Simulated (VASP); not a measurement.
## ZnCu2SnSe4: molecular dynamics

What do the atoms of ZnCu2SnSe4 do when heated? The start is a computed cell from the Materials Project.

Main program and level: VASP 6.6.1; r2SCAN, no spin polarisation; plane waves and PAW (Sn, Se, Zn, Cu).

## (1) Starting point

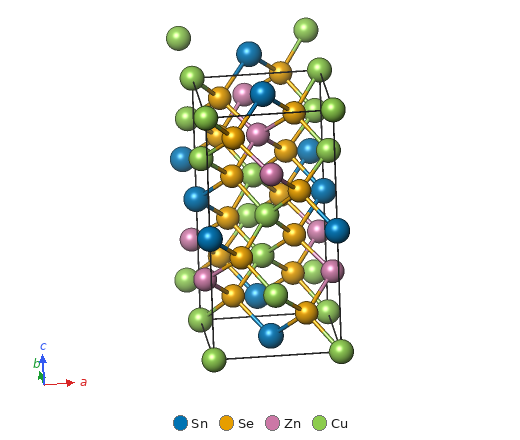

The cell as given, slightly off an axis (tin blue, selenium orange, zinc pink, copper green). 1×2×1 cells are drawn. This picture shows the conventional cell, with its axes. Bonds to atoms that aren't drawn are left out. Some periodic images of atoms are drawn too.

As a file:

```xyz
8
Lattice="-2.8856 2.8856 5.7398 2.8856 -2.8856 5.7398 2.8856 2.8856 -5.7398" Properties=species:S:1:pos:R:3 pbc="T T T"
Sn    0.0000    0.0000    5.7398
Se    4.3846    1.3475    1.4921
Se   -1.4990    1.5381    7.2320
Se    1.3475    1.3866   -1.4921
Se    1.5381    1.4990    4.2477
Zn    0.0000    2.8856    2.8699
Cu    0.0000    0.0000    0.0000
Cu    2.8856    0.0000    2.8699
```

## (2) Relax the host

First cell and atoms are relaxed at a raised cutoff, so that later runs start from this functional's own cell.

The input, INCAR:

```
SYSTEM = ZnCu2SnSe4
PREC = Accurate
ENCUT = 390
EDIFF = 1E-06
NELM = 120
ISMEAR = 0
SIGMA = 0.1
LREAL = .FALSE.
ALGO = Normal
METAGGA = R2SCAN
LASPH = .TRUE.
NBANDS = 39
LORBIT = 11
LWAVE = .FALSE.
LCHARG = .FALSE.
KPAR = 4
IBRION = 2
NSW = 40
ISIF = 3
EDIFFG = -0.02
POTIM = 0.4
```

The input, POSCAR:

```
ZnCu2SnSe4
1.0
   -2.8856370000      2.8856370000      5.7398310000
    2.8856370000     -2.8856370000      5.7398310000
    2.8856370000      2.8856370000     -5.7398310000
Sn Se Zn Cu
1 4 1 2
Direct
    0.5000000000      0.5000000000      0.0000000000
    0.3634660000      0.8897130000      0.9932200000
    0.8964930000      0.3702460000      0.0067800000
    0.1102870000      0.1035070000      0.4737530000
    0.6297540000      0.6365340000      0.5262470000
    0.7500000000      0.2500000000      0.5000000000
    0.0000000000      0.0000000000      0.0000000000
    0.2500000000      0.7500000000      0.5000000000
```

The input, KPOINTS:

```
Automatic mesh
0
Gamma
5 5 5
0 0 0
```

PAW data sets: Sn, Se, Zn and Cu (PBE family, release 64).

Launch:

```sh
mpirun -np 4 vasp_std
```

The program printed:

```text
[banner, memory and clock lines left out]
running    4 mpi-ranks, on    1 nodes
 distrk:  each k-point on    1 cores,    4 groups
 distr:  one band on    1 cores,    1 groups

 POSCAR found type information on POSCAR SnSeZnCu
 POSCAR found :  4 types and       8 ions
|                                                                             |
|               ----> ADVICE to this user running VASP <----                  |
|                                                                             |
|     You enforced a specific xc type in the INCAR file but a different       |
|     [... a line on the potential file left out ...]
|     I HOPE YOU KNOW WHAT YOU ARE DOING!                                     |
|                                                                             |

 LDA part: xc-table for (None), standard interpolation
 POSCAR, INCAR and KPOINTS ok, starting setup
 FFT: planning ... GRIDC
 FFT: planning ... GRID_SOFT
 FFT: planning ... GRID
 WAVECAR not read
 entering main loop
       N       E                     dE             d eps       ncg     rms          rms(c)
DAV:   1     0.375998337974E+03    0.37600E+03   -0.22213E+04  1638   0.138E+03
DAV:   2    -0.665987197929E+02   -0.44260E+03   -0.42469E+03  1673   0.347E+02
DAV:   3    -0.124692804419E+03   -0.58094E+02   -0.56319E+02  2212   0.144E+02
DAV:   4    -0.127806385302E+03   -0.31136E+01   -0.30846E+01  2175   0.333E+01
DAV:   5    -0.127915562544E+03   -0.10918E+00   -0.10908E+00  2061   0.595E+00    0.121E+01
DAV:   6    -0.118390951777E+03    0.95246E+01   -0.41023E+01  2120   0.111E+02    0.107E+01
DAV:   7    -0.116259167570E+03    0.21318E+01   -0.82192E+00  2268   0.752E+01    0.563E+00
DAV:   8    -0.116469209392E+03   -0.21004E+00   -0.45802E+00  2582   0.369E+01    0.362E+00
DAV:   9    -0.116334449419E+03    0.13476E+00   -0.12814E+00  2308   0.209E+01    0.545E-01
DAV:  10    -0.116340313980E+03   -0.58646E-02   -0.64952E-02  2655   0.424E+00    0.230E-01
DAV:  11    -0.116341670519E+03   -0.13565E-02   -0.99801E-03  2437   0.209E+00    0.173E-01
DAV:  12    -0.116341763740E+03   -0.93221E-04   -0.17825E-03  2262   0.148E+00    0.897E-02
DAV:  13    -0.116341890733E+03   -0.12699E-03   -0.12655E-03  2439   0.696E-01    0.442E-02
DAV:  14    -0.116341870237E+03    0.20495E-04   -0.20334E-04  2533   0.265E-01    0.223E-02
DAV:  15    -0.116341866607E+03    0.36300E-05   -0.43176E-05  2444   0.116E-01    0.855E-03
DAV:  16    -0.116341865929E+03    0.67878E-06   -0.13561E-05  1806   0.638E-02    0.297E-03
DAV:  17    -0.116341865843E+03    0.85640E-07   -0.22738E-06  1312   0.292E-02
   1 F= -.11634187E+03 E0= -.11634108E+03  d E =-.116342E+03
 curvature:   0.00 expect dE= 0.000E+00 dE for cont linesearch  0.000E+00
 trial: gam= 0.00000 g(F)=  0.148E-02 g(S)=  0.102E+00 ort = 0.000E+00 (trialstep = 0.100E+01)
 search vector abs. value=  0.103E+00
 bond charge predicted
       N       E                     dE             d eps       ncg     rms          rms(c)
DAV:   1    -0.117545406417E+03   -0.12035E+01   -0.18322E+01  1932   0.678E+01    0.931E+00
DAV:   2    -0.117360386672E+03    0.18502E+00   -0.17245E+01  1940   0.816E+01    0.540E+00
DAV:   3    -0.116402750442E+03    0.95764E+00   -0.36875E+00  2093   0.594E+01    0.172E+00
DAV:   4    -0.116419764737E+03   -0.17014E-01   -0.94592E-01  2569   0.105E+01    0.151E+00
DAV:   5    -0.116395056598E+03    0.24708E-01   -0.20102E-01  2348   0.848E+00    0.435E-01
DAV:   6    -0.116393727304E+03    0.13293E-02   -0.14438E-02  2205   0.238E+00    0.259E-01
DAV:   7    -0.116393510768E+03    0.21654E-03   -0.36022E-03  2710   0.144E+00    0.717E-02
DAV:   8    -0.116393520386E+03   -0.96180E-05   -0.95132E-04  2429   0.821E-01    0.416E-02
DAV:   9    -0.116393517454E+03    0.29318E-05   -0.20557E-04  2343   0.311E-01    0.158E-02
DAV:  10    -0.116393517166E+03    0.28813E-06   -0.37624E-05  2486   0.123E-01    0.547E-03
DAV:  11    -0.116393517120E+03    0.45939E-07   -0.33754E-06  1644   0.229E-02
   2 F= -.11639352E+03 E0= -.11639302E+03  d E =-.516513E-01
 trial-energy change:   -0.051651  1 .order   -0.048991   -0.103468    0.005486
 step:   0.9558(harm=  0.9496)  dis= 0.00278  next Energy=  -116.393638 (dE=-0.518E-01)
 bond charge predicted
       N       E                     dE             d eps       ncg     rms          rms(c)
DAV:   1    -0.116395731526E+03   -0.22144E-02   -0.36181E-02  1932   0.308E+00    0.370E-01
DAV:   2    -0.116394727207E+03    0.10043E-02   -0.23193E-02  1932   0.339E+00    0.190E-01
DAV:   3    -0.116393738597E+03    0.98861E-03   -0.61284E-03  2134   0.180E+00    0.898E-02
DAV:   4    -0.116393655290E+03    0.83307E-04   -0.25495E-04  2302   0.152E-01    0.430E-02
DAV:   5    -0.116393627680E+03    0.27611E-04   -0.49307E-05  2437   0.128E-01    0.180E-02
DAV:   6    -0.116393625733E+03    0.19465E-05   -0.90423E-06  2234   0.592E-02    0.797E-03
DAV:   7    -0.116393625165E+03    0.56798E-06   -0.33620E-06  1478   0.697E-02
   3 F= -.11639363E+03 E0= -.11639311E+03  d E =-.517593E-01
 curvature:  -0.47 expect dE=-0.642E-04 dE for cont linesearch -0.369E-05
 ZBRENT: interpolating
 opt :   0.9367  next Energy=  -116.393629 (dE=-0.518E-01)
 bond charge predicted
       N       E                     dE             d eps       ncg     rms          rms(c)
DAV:   1    -0.116394003191E+03   -0.37746E-03   -0.67895E-03  1932   0.134E+00    0.161E-01
DAV:   2    -0.116393822101E+03    0.18109E-03   -0.44405E-03  1932   0.148E+00    0.835E-02
DAV:   3    -0.116393620646E+03    0.20145E-03   -0.11708E-03  2133   0.792E-01    0.382E-02
DAV:   4    -0.116393606439E+03    0.14207E-04   -0.48440E-05  2228   0.626E-02    0.186E-02
DAV:   5    -0.116393600654E+03    0.57859E-05   -0.99069E-06  2180   0.577E-02    0.764E-03
DAV:   6    -0.116393600016E+03    0.63723E-06   -0.10527E-06   961   0.279E-02
   4 F= -.11639360E+03 E0= -.11639308E+03  d E =-.517342E-01
 curvature:  -0.47 expect dE=-0.743E-04 dE for cont linesearch -0.154E-04
 ZBRENT: accuracy reached
 trial: gam=-0.01623 g(F)=  0.922E-04 g(S)=  0.646E-04 ort = 0.184E-02 (trialstep = 0.987E+00)
 search vector abs. value=  0.124E-03
 bond charge predicted
       N       E                     dE             d eps       ncg     rms          rms(c)
DAV:   1    -0.116393700273E+03   -0.99620E-04   -0.44200E-03  1638   0.347E-01    0.510E-02
DAV:   2    -0.116393709216E+03   -0.89432E-05   -0.35533E-04  2326   0.164E-01    0.278E-02
DAV:   3    -0.116393700799E+03    0.84170E-05   -0.39528E-05  2270   0.132E-01    0.183E-02
DAV:   4    -0.116393691761E+03    0.90387E-05   -0.15629E-05  1755   0.917E-02    0.688E-03
DAV:   5    -0.116393690332E+03    0.14282E-05   -0.26223E-06  1357   0.386E-02    0.164E-03
DAV:   6    -0.116393690523E+03   -0.19032E-06   -0.85630E-07   966   0.242E-02
   5 F= -.11639369E+03 E0= -.11639317E+03  d E =-.905065E-04
 trial-energy change:   -0.000091  1 .order   -0.000110   -0.000125   -0.000094
 step:   3.9389(harm=  3.9389)  dis= 0.00262  next Energy=  -116.393850 (dE=-0.250E-03)
 reached required accuracy - stopping structural energy minimisation
```

Run time: 5.8 min. Hardware: 4 MPI ranks of Intel Xeon 6975P-C (Granite Rapids), shared host; peak memory 1.8 GiB; 23 min of CPU time.

Lines that name or quote the potential files are left out of all logs, and their timing lines are given in words.

Parts of OUTCAR (step 2):

```text
ion  position               nearest neighbor table
   1  0.500  0.500  0.000-   5 2.62   2 2.62   3 2.62   4 2.62
   2  0.363  0.890  0.993-   8 2.44   7 2.44   6 2.49   1 2.62
   3  0.896  0.370  0.007-   8 2.44   7 2.44   6 2.49   1 2.62
   4  0.110  0.104  0.474-   8 2.44   7 2.44   6 2.49   1 2.62
   5  0.630  0.637  0.526-   8 2.44   7 2.44   6 2.49   1 2.62
   6  0.750  0.250  0.500-   3 2.49   4 2.49   5 2.49   2 2.49
   7  0.000  0.000  0.000-   2 2.44   3 2.44   4 2.44   5 2.44
   8  0.250  0.750  0.500-   2 2.44   4 2.44   5 2.44   3 2.44

  LATTYP: Found a body centered tetragonal cell.
 ALAT       =     5.7712740000
 C/A-ratio  =     1.9891036191

 Subroutine GETGRP returns: Found  4 space group operations
 (whereof  4 operations were pure point group operations)

The static configuration has the point symmetry S_4 .

 Found     21 irreducible k-points:

   k-points           NKPTS =     21   k-points in BZ     NKDIM =     21   number of bands    NBANDS=     39

   dimension x,y,z NGX =    48 NGY =   48 NGZ =   48
   dimension x,y,z NGXF=    96 NGYF=   96 NGZF=   96

   ENCUT  =  390.0 eV  28.66 Ry    5.35 a.u.  11.34 11.34 11.34*2*pi/ulx,y,z

   NELECT =      62.0000    total number of electrons

 k-points in reciprocal lattice and weights: Automatic mesh
   0.00000000  0.00000000  0.00000000       0.008
   0.20000000 -0.00000000  0.00000000       0.064
   0.40000000  0.00000000 -0.00000000       0.064
   0.20000000  0.20000000  0.00000000       0.064
   0.40000000  0.20000000  0.00000000       0.064
  -0.40000000 -0.20000000 -0.40000000       0.064
  -0.40000000  0.20000000  0.00000000       0.064
   0.40000000 -0.20000000 -0.20000000       0.064
  -0.20000000  0.20000000  0.00000000       0.032
[...]
-0.40000000  0.40000000  0.40000000       0.032
  -0.40000000 -0.40000000  0.40000000       0.016

 average (electrostatic) potential at core
       1 -50.6037       2 -59.5612       3 -59.5612       4 -59.5612       5 -59.5612
       6 -41.5580       7 -72.4497       8 -72.4272

 E-fermi :   3.4629

 k-point     1 :       0.0000    0.0000    0.0000
  band No.  band energies     occupation
    ...
     28       1.8585      2.00000
     29       3.3532      1.87905
     30       3.3533      1.87885
     31       3.4035      1.59859
     32       3.4932      0.66776
     33       5.3234      0.00000
     34       6.0232      0.00000
     35       7.0903      0.00000
     36       7.0903      0.00000
     37       8.1548      0.00000
    ...

 k-point     2 :       0.2000   -0.0000    0.0000
  band No.  band energies     occupation
    ...
     27       1.8325      2.00000
     28       1.9612      2.00000
     29       2.4861      2.00000
     30       3.0155      2.00000
     31       3.2377      1.99855
     32       4.4332      0.00000
     33       5.9067      0.00000
     34       6.3387      0.00000
     35       6.8003      0.00000
     36       6.8940      0.00000
    ...

 k-point     3 :       0.4000    0.0000   -0.0000
  band No.  band energies     occupation
    ...
     27       1.9340      2.00000
     28       2.0999      2.00000
     29       2.2456      2.00000
     30       2.4261      2.00000
     31       2.9131      2.00000
     32       4.9054      0.00000
     33       6.4192      0.00000
     34       6.5248      0.00000
     35       7.2204      0.00000
     36       7.5168      0.00000
    ...

  Total       -0.0740654     -0.0740654      0.0150652     -0.0000138     -0.0000000      0.0000000
  in kB       -0.6435922     -0.6435922      0.1309094     -0.0001199     -0.0000000      0.0000000
  external PRESSURE =      -0.3854250 kB  Pullay stress =       0.0000000 kB

  energy-cutoff  :      390.00
  volume of cell :      184.38
      direct lattice vectors                 reciprocal lattice vectors
    -2.849797491  2.849796736  5.675802583    -0.000000023  0.175451087  0.088093268
     2.849797491 -2.849796736  5.675802583     0.175451087  0.000000023  0.088093268
     2.849796736  2.849797491 -5.675802583     0.175451063  0.175451110  0.000000000

 POSITION                                       TOTAL-FORCE (eV/Angst)
 -----------------------------------------------------------------------------------
      0.00000      0.00000      5.67580        -0.000000      0.000000      0.000000
      4.32687      1.33169      1.47409        -0.012380     -0.011952      0.002465
     -1.47707      1.51811      7.14990         0.012380      0.011952      0.002465
      1.33169      1.37272     -1.47409        -0.011952      0.012380     -0.002465
      1.51811      1.47707      4.20171         0.011952     -0.012380     -0.002465
     -0.00000      2.84980      2.83790        -0.000000      0.000000      0.000000
      0.00000      0.00000      0.00000        -0.000000      0.000000      0.000000
      2.84980      0.00000      2.83790        -0.000000      0.000000      0.000000
 -----------------------------------------------------------------------------------
    total drift:                                0.000386      0.000383      0.000765

  FREE ENERGIE OF THE ION-ELECTRON SYSTEM (eV)
  ---------------------------------------------------
  free  energy   TOTEN  =      -116.3936905227 eV

  energy  without entropy=     -116.3926442333  energy(sigma->0) =     -116.39316738

 reached required accuracy - stopping structural energy minimisation

 total charge
# of ion       s       p       d       tot
------------------------------------------
    1        1.323   1.531   0.253   3.106
    2        1.446   2.418   0.047   3.911
    3        1.446   2.418   0.047   3.911
    4        1.446   2.418   0.047   3.911
    5        1.446   2.418   0.047   3.911
    6        0.523   0.439   9.799  10.761
    7        0.365   0.349   9.290  10.004
    8        0.366   0.354   9.291  10.010
--------------------------------------------------
tot          8.360  12.345  28.820  49.525

[... 3 further parts left out ...]
```

CONTCAR:

```
ZnCu2SnSe4
   1.00000000000000
    -2.8497974913130668    2.8497967357286433    5.6758025831969174
     2.8497974913130668   -2.8497967357286433    5.6758025831969174
     2.8497967357286433    2.8497974913130664   -5.6758025831969174
  Sn              Se              Zn              Cu
     1     4     1     2
Direct
     0.5000000000000000    0.5000000000000000    0.0000000000000000
     0.3635034294051547    0.8890117945837641    0.9927995925412681
     0.8962122020424960    0.3707038368638865    0.0072004074587318
     0.1109882054162358    0.1037877979575040    0.4744916348213905
     0.6292961631361135    0.6364965705948453    0.5255083651786095
     0.7500000000000000    0.2500000000000000    0.5000000000000000
     0.0000000000000000    0.0000000000000000    0.0000000000000000
     0.2500000000000000    0.7500000000000000    0.5000000000000000
```

This run has no spin polarisation, although Cu can carry a moment. The gap is read on the k-mesh alone, so it is an upper bound where the band edges lie off the mesh. The gap is under twice the smearing width, so the edge states are partly filled and the run can't tell a small gap from a semimetal. The PAW data sets were made with PBE, which is usual practice but a small mismatch for other functionals. The data set Sn keeps the semicore shell frozen, which is cheaper and a little less accurate. The run keeps the 4 symmetry operations of its start, so it cannot find a distortion of lower symmetry.

Step by step:

| step | energy less that of the first step (eV) | largest force (eV/Å) | pressure (GPa) | volume (Å³) |
| --- | --- | --- | --- | --- |
| 1 | 0.0000 | 0.0980 | -2.22 | 191.18 |
| 2 | -0.0517 | 0.0263 | 0.12 | 183.93 |
| 3 | -0.0518 | 0.0245 | 0.02 | 184.25 |
| 4 | -0.0517 | 0.0244 | -0.04 | 184.39 |
| 5 | -0.0518 | 0.0174 | -0.04 | 184.38 |

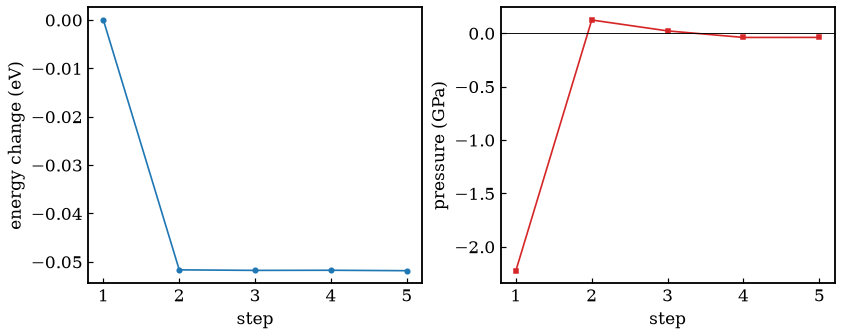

Energy and pressure along the relaxation.

| conventional cell, symmetrised | before | after | change |
| --- | --- | --- | --- |
| a (Å) | 5.771 | 5.700 | -1.2 % |
| b (Å) | 5.771 | 5.700 | -1.2 % |
| c (Å) | 11.480 | 11.352 | -1.1 % |
| volume (Å³/atom) | 23.90 | 23.05 | -3.6 % |

The relaxed structure:

```xyz
8
Lattice="-2.8498 2.8498 5.6758 2.8498 -2.8498 5.6758 2.8498 2.8498 -5.6758" Properties=species:S:1:pos:R:3 pbc="T T T"
Sn    0.0000    0.0000    5.6758
Se    4.3269    1.3317    1.4741
Se   -1.4771    1.5181    7.1499
Se    1.3317    1.3727   -1.4741
Se    1.5181    1.4771    4.2017
Zn    0.0000    2.8498    2.8379
Cu    0.0000    0.0000    0.0000
Cu    2.8498    0.0000    2.8379
```

This step gave:

* electronic cycles: 47
* electrons: 62
* free energy (TOTEN): -116.3937 eV
* energy at zero smearing: -116.3932 eV
* Fermi energy: 3.463 eV
* metallic: no
* gap on the k-mesh: 0.08970 eV
* least direct gap on the k-mesh: 0.08970 eV

The run ended after 5 ionic steps, 0.052 eV below its first step, once forces and stress met EDIFFG = -0.02.

(Continued in part 2 of 3.)

[Lines on the potential files, build, host, timing and source positions are cut from VASP's logs without a mark.]

[Logs are printed without paths, hosts, clocks, repeated set-up lines and the standing remarks that a program may print on its own settings, such as how far it seeks lower states.]

[Hosts, paths, dates, database ids (printed as entryN), source tags and the programs' standing remarks are cut or masked in the printed files.]

[Runs that stopped without an error message from VASP are left out.]
